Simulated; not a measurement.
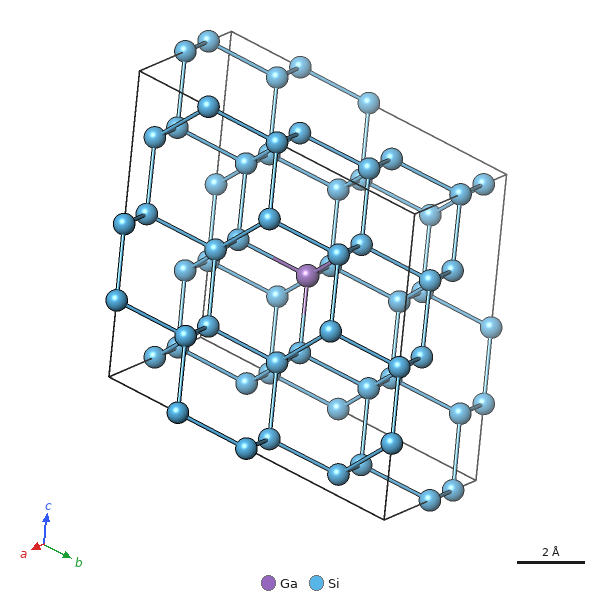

Shown here is a ball-and-stick view of the crystal, taken slightly off an axis. The wireframe shows the supercell. The host is Si, in a cell of 32 sites, and the cell is neutral.

**What defect is present?**

Gallium on a silicon site (a substitutional impurity). It is bonded to four Si in a tetrahedral arrangement at about 2.4 Å.

All computed values are from DFT LDA, scalar-relativistic, plane waves, PAW. Settings: a cutoff energy of 420 eV, k-point mesh 3×3×3, Gaussian smearing of 0.02 eV, collinear spins.

**Does the calculation give a net moment?**

No net moment in this solution; with an odd number of electrons that comes from partly filled bands.

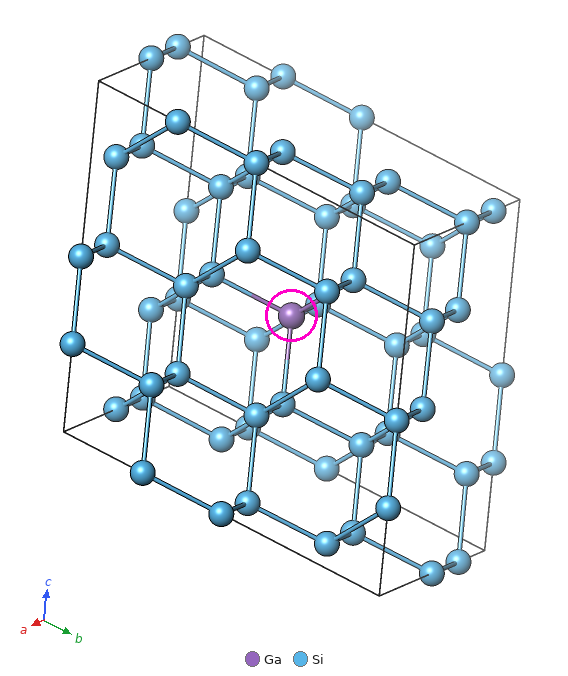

The same cell with a ring at the defect's site.

The atoms were relaxed in the host's cell with the program, DFT LDA, scalar-relativistic, plane waves, PAW.

Timing: the LDA relaxation behind this (32 atoms in its input) took 9.8 min of wall time on 4 threads of AMD EPYC (Zen 3), with a peak memory of 2.4 GiB. The machine was shared with other jobs. The program was a development build.
